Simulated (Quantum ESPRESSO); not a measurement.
# The valence band of Be2C as photoemission sees it, part 4 of 11

Aim: the valence spectrum of Be2C from He I to hard X-rays, and which orbitals make each feature.

Quantum ESPRESSO 7.5; DFT, PBE, plane waves, ultrasoft GBRV pseudopotentials, scalar-relativistic.

So far. Step 2 (The base run: self-consistent run): At this level the gap is 1.17 eV on the k-mesh of the self-consistent run, which can miss the band edges.

The database entry behind the starting cell differs from later determinations by our own check (0.1 to 0.3 % short, probably kX units), so it need not match the best structure at ambient conditions.

## (4) Projected DOS and spectra (continued)

The broadened DOS, unweighted empty DOS has structure finer than the step of the table below, so its rows give means over 1 eV, whole bins alone (the curve runs from -0.957 to 11.9 eV). Peaks (eV: height): 5.1: 1.45, 7.1: 1.24.

The broadened DOS, unweighted empty DOS by E, zero at the valence-band maximum; means over each step:

```tsv
E (eV)	broadened DOS, unweighted empty DOS (states/eV/cell)
0	2.6e-6
1	0.0133
2	0.0935
3	0.200
4	0.457
5	1.22
6	1.03
7	1.15
8	1.06
9	0.930
10	1.02
11	0.915
```

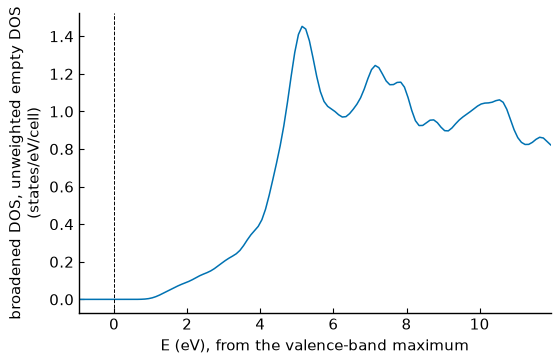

Broadened DOS, unweighted empty DOS, plotted against E.

Recipe: projected DOS times atomic cross section and asymmetry factor (linear light, 0° from the polarisation), occupied states only, a Lorentzian width of 0.1 eV growing by 0.08 eV per eV of binding energy, and a resolution of 0.1 eV. Curves are cut 10 eV under the photon energy, above any shell that the free atom's threshold puts out of reach, or at the lower edge of the window: 11.2 eV at 21.2 eV, 16.7 eV at 60 eV, 16.7 eV at 1486.7 eV, 16.7 eV at 8047.8 eV and 16.7 eV at 9251.7 eV. Matrix elements of the solid and inelastic losses aren't modelled, nor non-dipole terms, which matter above 3 keV.

How the area divides among the shells (%):

```tsv
shell	21.2 eV	60 eV	1486.7 eV	8047.8 eV	9251.7 eV
C 2s	1.2	23.1	85.8	91.5	91.7
C 2p	86.8	66.0	4.7	0.7	0.6
Be 2s	3.3	7.0	9.4	7.8	7.7
Be 2p	8.6	3.9	0.1	0.0	0.0
```

Cross sections used, in Mb an electron:

```tsv
shell	21.2 eV	60 eV	1486.7 eV	8047.8 eV	9251.7 eV
C 2s	0.58	0.38	3.1e-4	2.0e-6	1.3e-6
C 2p	2.7	0.33	9.8e-6	1.2e-8	6.5e-9
Be 2s	0.70	0.15	4.6e-5	2.2e-7	1.4e-7
Be 2p	0.45	0.026	3.4e-7	3.2e-10	1.8e-10
```

## (5) The base run: bands

The bands are solved at chosen points on the fixed potential.

Contents of bands.in:

```
&control
  calculation = 'bands'
  prefix = 'pes'
  outdir = './tmp'
  pseudo_dir = './pp'
  verbosity = 'high'
/
&system
  ibrav = 0
  nat = 3
  ntyp = 2
  ecutwfc = 40.0
  ecutrho = 200.0
  occupations = 'smearing'
  nbnd = 16
  smearing = 'fd'
  degauss = 0.00367
/
&electrons
  conv_thr = 1.8e-08
  mixing_beta = 0.5
  electron_maxstep = 120
  diago_full_acc = .true.
/
ATOMIC_SPECIES
C 12.0110 c_pbe_v1.2.uspp.F.UPF
Be 9.0122 be_pbe_v1.4.uspp.F.UPF
CELL_PARAMETERS angstrom
 0.000000000 2.165000000 2.165000000
 2.165000000 0.000000000 2.165000000
 2.165000000 2.165000000 0.000000000
ATOMIC_POSITIONS crystal
C 0.000000000 0.000000000 0.000000000
Be 0.750000000 0.750000000 0.750000000
Be 0.250000000 0.250000000 0.250000000
K_POINTS crystal
92
 0.00000000 0.00000000 0.00000000 1
 0.03333333 0.00000000 0.03333333 1
 0.06666667 0.00000000 0.06666667 1
 0.10000000 0.00000000 0.10000000 1
 0.13333333 0.00000000 0.13333333 1
 0.16666667 0.00000000 0.16666667 1
 ! [... 84 more points ...]
 0.50000000 0.01666667 0.51666667 1
 0.50000000 0.00000000 0.50000000 1
```

Command:

```sh
OMP_NUM_THREADS=1 mpirun -n 4 pw.x -nk 4 -in bands.in > bands.out
```

The program printed:

```text
[banner, memory and clock lines left out]
Program PWSCF v.7.5 starts

          URL

     Atomic positions and unit cell read from directory:
     ./tmp/pes.save/

     Message from routine setup:
     using ibrav=0 with symmetry is DISCOURAGED, use correct ibrav instead

     G-vector sticks info

     bravais-lattice index     =            0
     lattice parameter (alat)  =       5.7859  a.u.
     unit-cell volume          =     136.9621 (a.u.)^3
     number of atoms/cell      =            3
     number of atomic types    =            2
     number of electrons       =        12.00
     number of Kohn-Sham states=           16
     kinetic-energy cutoff     =      40.0000  Ry
     charge density cutoff     =     200.0000  Ry
     Exchange-correlation=  SLA  PW   PBX  PBC
                           (   1   4   3   4   0   0   0)

     celldm(1)=   5.785911  celldm(2)=   0.000000  celldm(3)=   0.000000
     celldm(4)=   0.000000  celldm(5)=   0.000000  celldm(6)=   0.000000

     crystal axes: (cart. coord. in units of alat)
               a(1) = (   0.000000   0.707107   0.707107 )
               a(2) = (   0.707107   0.000000   0.707107 )
               a(3) = (   0.707107   0.707107   0.000000 )

     reciprocal axes: (cart. coord. in units 2 pi/alat)
               b(1) = ( -0.707107  0.707107  0.707107 )
               b(2) = (  0.707107 -0.707107  0.707107 )
               b(3) = (  0.707107  0.707107 -0.707107 )

     PseudoPot. # 1 for C  read from file:
     ./pp/c_pbe_v1.2.uspp.F.UPF
     Pseudo is Ultrasoft + core correction, Zval =  4.0
     Generated by new atomic code, or converted to UPF format
     Using radial grid of  721 points,  4 beta functions with:
                l(1) =   0
                l(2) =   0
                l(3) =   1
                l(4) =   1
     Q(r) pseudized with  8 coefficients,  rinner =    1.100   1.100   1.100

     PseudoPot. # 2 for Be read from file:
     ./pp/be_pbe_v1.4.uspp.F.UPF
     Pseudo is Ultrasoft, Zval =  4.0
     Generated by new atomic code, or converted to UPF format
     Using radial grid of  769 points,  6 beta functions with:
                l(1) =   0
                l(2) =   0
                l(3) =   0
                l(4) =   1
                l(5) =   1
                l(6) =   2
     Q(r) pseudized with 10 coefficients,  rinner =    1.000   1.000   1.000
                                                       1.000   1.000

     atomic species   valence    mass     pseudopotential
     C                 4.00    12.01100     C ( 1.00)
     Be                4.00     9.01220     Be( 1.00)

     48 Sym. Ops., with inversion, found

                                    s                        frac. trans.

      isym =  1     identity

 cryst.   s( 1) = (     1          0          0      )
                  (     0          1          0      )
                  (     0          0          1      )

 cart.    s( 1) = (  1.0000000 -0.0000000  0.0000000 )
                  ( -0.0000000  1.0000000  0.0000000 )
                  ( -0.0000000  0.0000000  1.0000000 )

      isym =  2     180 deg rotation - cart. axis [0,0,1]

 cryst.   s( 2) = (     0          1         -1      )
                  (     1          0         -1      )
                  (     0          0         -1      )

 cart.    s( 2) = ( -1.0000000  0.0000000  0.0000000 )
                  (  0.0000000 -1.0000000  0.0000000 )
                  (  0.0000000 -0.0000000  1.0000000 )

      isym =  3     180 deg rotation - cart. axis [0,1,0]

 cryst.   s( 3) = (     0         -1          1      )
                  (     0         -1          0      )
                  (     1         -1          0      )

 cart.    s( 3) = ( -1.0000000 -0.0000000 -0.0000000 )
                  (  0.0000000  1.0000000 -0.0000000 )
                  (  0.0000000  0.0000000 -1.0000000 )

      isym =  4     180 deg rotation - cart. axis [1,0,0]

 cryst.   s( 4) = (    -1          0          0      )
                  (    -1          0          1      )
                  (    -1          1          0      )

 cart.    s( 4) = (  1.0000000  0.0000000 -0.0000000 )
                  ( -0.0000000 -1.0000000 -0.0000000 )
                  ( -0.0000000 -0.0000000 -1.0000000 )

      isym =  5     180 deg rotation - cart. axis [1,1,0]

 cryst.   s( 5) = (    -1          0          1      )
[...]
cart.    s( 5) = ( -0.0000000  1.0000000 -0.0000000 )
[...]
isym =  6     180 deg rotation - cart. axis [1,-1,0]

 cryst.   s( 6) = (     0         -1          0      )
[...]
cart.    s( 6) = (  0.0000000 -1.0000000 -0.0000000 )
[...]
isym =  7      90 deg rotation - cart. axis [0,0,-1]

 cryst.   s( 7) = (     0          1          0      )
[...]
cart.    s( 7) = (  0.0000000  1.0000000  0.0000000 )
[...]
isym =  8      90 deg rotation - cart. axis [0,0,1]

 cryst.   s( 8) = (     1          0         -1      )
[...]
cart.    s( 8) = ( -0.0000000 -1.0000000  0.0000000 )
[...]
isym =  9     180 deg rotation - cart. axis [1,0,1]

 cryst.   s( 9) = (    -1          1          0      )
[...]
cart.    s( 9) = (  0.0000000  0.0000000  1.0000000 )
[...]
isym = 10     180 deg rotation - cart. axis [-1,0,1]

 cryst.   s(10) = (     0          0         -1      )
[...]
cart.    s(10) = ( -0.0000000  0.0000000 -1.0000000 )
[...]
isym = 11      90 deg rotation - cart. axis [0,1,0]

 cryst.   s(11) = (     0          0          1      )
[...]
cart.    s(11) = ( -0.0000000 -0.0000000  1.0000000 )
[...]
isym = 12      90 deg rotation - cart. axis [0,-1,0]

 cryst.   s(12) = (     1         -1          0      )
[...]
cart.    s(12) = (  0.0000000 -0.0000000 -1.0000000 )
[...]
isym = 13     180 deg rotation - cart. axis [0,1,1]

 cryst.   s(13) = (     1          0          0      )
[...]
cart.    s(13) = ( -1.0000000  0.0000000 -0.0000000 )
[...]
isym = 14     180 deg rotation - cart. axis [0,1,-1]

 cryst.   s(14) = (    -1          0          0      )
[...]
cart.    s(14) = ( -1.0000000 -0.0000000  0.0000000 )
[...]
isym = 15      90 deg rotation - cart. axis [-1,0,0]

 cryst.   s(15) = (     0         -1          1      )
[...]
cart.    s(15) = (  1.0000000 -0.0000000 -0.0000000 )
[...]
k(   92) = (   0.5000000   0.0000000   0.5000000), wk =   0.0217391

     Dense  grid:     6567 G-vectors     FFT dimensions: (  27,  27,  27)

     Smooth grid:     4645 G-vectors     FFT dimensions: (  24,  24,  24)

     Dynamical RAM for                 wfc:       0.14 MB

     Dynamical RAM for     wfc (w. buffer):       0.14 MB

     Dynamical RAM for           str. fact:       0.20 MB

     Dynamical RAM for           local pot:       0.00 MB

     Dynamical RAM for          nlocal pot:       0.32 MB

     Dynamical RAM for                qrad:       2.27 MB

     Dynamical RAM for          rho,v,vnew:       0.75 MB

     Dynamical RAM for           G-vectors:       0.41 MB

     Dynamical RAM for          h,s,v(r/c):       0.05 MB

     Dynamical RAM for          <psi|beta>:       0.01 MB

     Dynamical RAM for                 psi:       0.29 MB

     Dynamical RAM for                hpsi:       0.29 MB

     Dynamical RAM for                spsi:       0.29 MB

     Dynamical RAM for      wfcinit/wfcrot:       0.29 MB

     Dynamical RAM for           addusdens:       3.13 MB

     The potential is recalculated from file :
     ./tmp/pes.save/charge-density

     Starting wfcs are   14 randomized atomic wfcs +    2 random wfcs

     Band Structure Calculation
     Davidson diagonalization with overlap

     Computing kpt #:     1  of    23 on this pool

     Computing kpt #:     2  of    23 on this pool

     Computing kpt #:     3  of    23 on this pool

     Computing kpt #:     4  of    23 on this pool

     Computing kpt #:     5  of    23 on this pool

     Computing kpt #:     6  of    23 on this pool

     Computing kpt #:     7  of    23 on this pool

     Computing kpt #:     8  of    23 on this pool

     Computing kpt #:     9  of    23 on this pool

     Computing kpt #:    10  of    23 on this pool

     Computing kpt #:    11  of    23 on this pool

     Computing kpt #:    12  of    23 on this pool

     Computing kpt #:    13  of    23 on this pool

     Computing kpt #:    14  of    23 on this pool

     Computing kpt #:    15  of    23 on this pool

     Computing kpt #:    16  of    23 on this pool

     Computing kpt #:    17  of    23 on this pool

     Computing kpt #:    18  of    23 on this pool

     Computing kpt #:    19  of    23 on this pool

     Computing kpt #:    20  of    23 on this pool

     Computing kpt #:    21  of    23 on this pool

     Computing kpt #:    22  of    23 on this pool

     Computing kpt #:    23  of    23 on this pool

     ethr =  1.50E-10,  avg # of iterations = 19.1

     End of band structure calculation

          k = 0.0000 0.0000 0.0000 (   561 PWs)   bands (ev):

   -89.3779 -89.3440  -4.9615  10.0516  10.0516  10.0516  14.2028  14.2028
    14.2028  16.8221  23.2500  23.2500  23.2500  26.7239  26.7239  29.4581

          k = 0.0000 0.0471-0.0000 (   577 PWs)   bands (ev):

   -89.3789 -89.3439  -4.9380   9.9209   9.9209   9.9669  14.2192  14.3565
    14.3565  16.8734  22.7624  23.3153  23.3153  26.7593  27.3138  29.4623

          k = 0.0000 0.0943-0.0000 (   577 PWs)   bands (ev):

   -89.3785 -89.3443  -4.8672   9.5800   9.5800   9.7267  14.2676  14.7667
    14.7667  16.9842  21.8391  23.5112  23.5112  26.8654  28.5622  29.4746

          k =-0.0000 0.1414 0.0000 (   569 PWs)   bands (ev):

   -89.3779 -89.3446  -4.7498   9.1222   9.1222   9.3612  14.3464  15.3382
    15.3382  17.0180  21.0287  23.8357  23.8357  27.0423  29.4959  29.9795

          k =-0.0000 0.1886 0.0000 (   572 PWs)   bands (ev):

   -89.3772 -89.3454  -4.5864   8.6178   8.6178   8.9039  14.4527  15.9981
    15.9981  16.7710  20.6301  24.2841  24.2841  27.2899  29.5261  31.3120

          k = 0.0000 0.2357-0.0000 (   572 PWs)   bands (ev):

   -89.3761 -89.3464  -4.3784   8.1088   8.1088   8.3821  14.5826  16.1784
    16.7032  16.7032  20.7210  24.8456  24.8456  27.6082  29.5658  32.2513

          k =-0.0000 0.2828 0.0000 (   576 PWs)   bands (ev):

   -89.3752 -89.3475  -4.1274   7.6189   7.6189   7.8150  14.7309  15.3966
    17.4300  17.4300  21.1380  25.4992  25.4992  27.9970  29.6155  32.5850

          k =-0.0000 0.3300 0.0000 (   576 PWs)   bands (ev):

   -89.3739 -89.3486  -3.8362   7.1621   7.1621   7.2159  14.5802  14.8919
    18.1667  18.1667  21.7153  26.2065  26.2065  28.4562  29.6748  32.5174

          k = 0.0000 0.3771-0.0000 (   584 PWs)   bands (ev):

[...]
k = 0.0000 0.4243-0.0000 (   584 PWs)   bands (ev):

[...]
k = 0.0000 0.4714-0.0000 (   576 PWs)   bands (ev):

[...]
k =-0.0000 0.5185 0.0000 (   584 PWs)   bands (ev):

[...]
k =-0.0000 0.5657 0.0000 (   596 PWs)   bands (ev):

[...]
k =-0.0000 0.6128 0.0000 (   592 PWs)   bands (ev):

[...]
k = 0.0000 0.6600-0.0000 (   588 PWs)   bands (ev):

[...]
k = 0.0000 0.7071 0.0000 (   588 PWs)   bands (ev):

[...]
k = 0.0118 0.7071 0.0118 (   588 PWs)   bands (ev):

[...]
k = 0.0236 0.7071 0.0236 (   588 PWs)   bands (ev):

[...]
k = 0.0354 0.7071 0.0354 (   588 PWs)   bands (ev):

[...]
k = 0.0471 0.7071 0.0471 (   592 PWs)   bands (ev):

[...]
k = 0.0589 0.7071 0.0589 (   592 PWs)   bands (ev):

[...]
k = 0.0707 0.7071 0.0707 (   598 PWs)   bands (ev):

[...]
k = 0.0825 0.7071 0.0825 (   594 PWs)   bands (ev):

[...]
k = 0.0943 0.7071 0.0943 (   594 PWs)   bands (ev):

[...]
k = 0.1061 0.7071 0.1061 (   594 PWs)   bands (ev):

[...]
k = 0.1179 0.7071 0.1179 (   594 PWs)   bands (ev):

[...]
k = 0.1296 0.7071 0.1296 (   586 PWs)   bands (ev):

[...]
k = 0.1414 0.7071 0.1414 (   586 PWs)   bands (ev):

[...]
k = 0.1532 0.7071 0.1532 (   586 PWs)   bands (ev):

[...]
k = 0.1650 0.7071 0.1650 (   588 PWs)   bands (ev):

[...]
k = 0.4596 0.4596-0.0000 (   582 PWs)   bands (ev):

[...]
k = 0.4243 0.4243-0.0000 (   584 PWs)   bands (ev):

[...]
k = 0.2121 0.2121-0.0000 (   576 PWs)   bands (ev):

[...]
k = 0.1061 0.1061-0.0000 (   573 PWs)   bands (ev):

[...]
k = 0.3536 0.6835 0.0236 (   598 PWs)   bands (ev):

[...]
k = 0.3536 0.7071 0.0000 (   604 PWs)   bands (ev):

[...]
k = 0.3300 0.7071 0.0000 (   604 PWs)   bands (ev):

[...]
k = 0.3064 0.7071 0.0000 (   594 PWs)   bands (ev):

[...]
k = 0.2828 0.7071 0.0000 (   598 PWs)   bands (ev):

[...]
k = 0.2593 0.7071 0.0000 (   594 PWs)   bands (ev):

[...]
k = 0.2357 0.7071-0.0000 (   596 PWs)   bands (ev):

[...]
20.0317  21.9809  23.8564  25.1457  26.8359  28.9707  31.3801  34.7628

          k = 0.2121 0.7071-0.0000 (   586 PWs)   bands (ev):

   -89.3644 -89.3575  -1.1525   3.6244   4.2676   4.7945  13.6401  17.2972
    20.5259  22.4761  23.7574  25.2801  26.7356  29.1392  31.3220  34.8411

          k = 0.1886 0.7071-0.0000 (   586 PWs)   bands (ev):

   -89.3649 -89.3570  -1.1864   3.5563   4.4136   4.8933  13.2135  16.9981
    21.0105  22.9673  23.6670  25.4108  26.6405  29.3091  31.2582  34.9236

          k = 0.1650 0.7071 0.0000 (   586 PWs)   bands (ev):

   -89.3653 -89.3566  -1.2201   3.4954   4.5686   4.9860  12.8088  16.7282
    21.4750  23.4470  23.5859  25.5372  26.5533  29.4749  31.1907  35.0066

          k = 0.1414 0.7071 0.0000 (   586 PWs)   bands (ev):

   -89.3659 -89.3560  -1.2522   3.4420   4.7269   5.0711  12.4332  16.4894
[... further rows ...]
```

Wall time 2.1 s (4 MPI ranks of Arm Neoverse V2, shared host).

Numbers from this step:

| Item | Value |
| --- | --- |
| gap on the path | 1.173 eV |
| least direct gap on the path | 4.151 eV |
| valence top on path | 2.00e-4 eV |

Electronic bands along the path, in eV, zero at the valence-band maximum; v1 is the highest filled band, c1 the lowest empty one:

```tsv
point	v4	v3	v2	v1	c1	c2	c3
Γ	-15.01	0.00	0.00	0.00	4.15	4.15	4.15
X	-11.41	-6.76	-4.72	-4.72	1.17	5.75	13.26
U	-11.25	-6.84	-6.28	-3.98	3.31	8.31	11.57
jump to K	-11.25	-6.84	-6.28	-3.98	3.31	8.31	11.57
Γ	-15.01	0.00	0.00	0.00	4.15	4.15	4.15
L	-12.15	-8.71	-1.83	-1.83	5.03	5.03	7.03
W	-11.08	-6.25	-5.89	-5.89	5.72	8.16	9.55
X	-11.41	-6.76	-4.72	-4.72	1.17	5.75	13.26
```

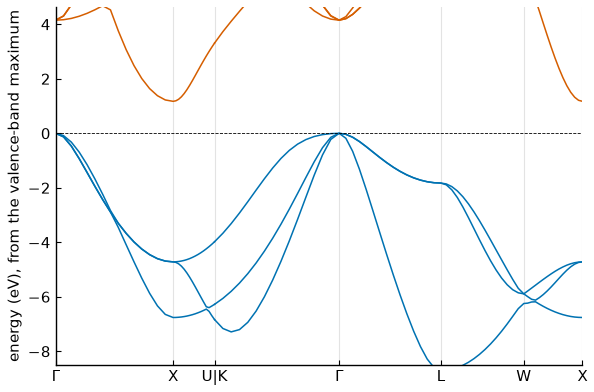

Electronic bands along the path; lines of filled and empty bands in two colours.

At this level the gap is 1.17 eV on the path.

On this path the gap is indirect, 1.17 eV, with the valence top at Γ and the conduction bottom at X. The least direct gap is 4.15 eV.

(Continued in part 5 of 11.)

[Logs are printed without paths, hosts, clocks, repeated set-up lines and the standing remarks that a program may print on its own settings, such as how far it seeks lower states.]

[Hosts, paths, dates, database ids (printed as entryN), source tags and the programs' standing remarks are cut or masked in the printed files.]

[Maps of the electrostatic potential energy from the unnamed code leave out the sawtooth potential of an applied field or a dipole correction, so their vacuum need not be flat; work functions include it.]

[Peak lists hold at most the 14 tallest peaks of each spectrum; further lines can be left out.]
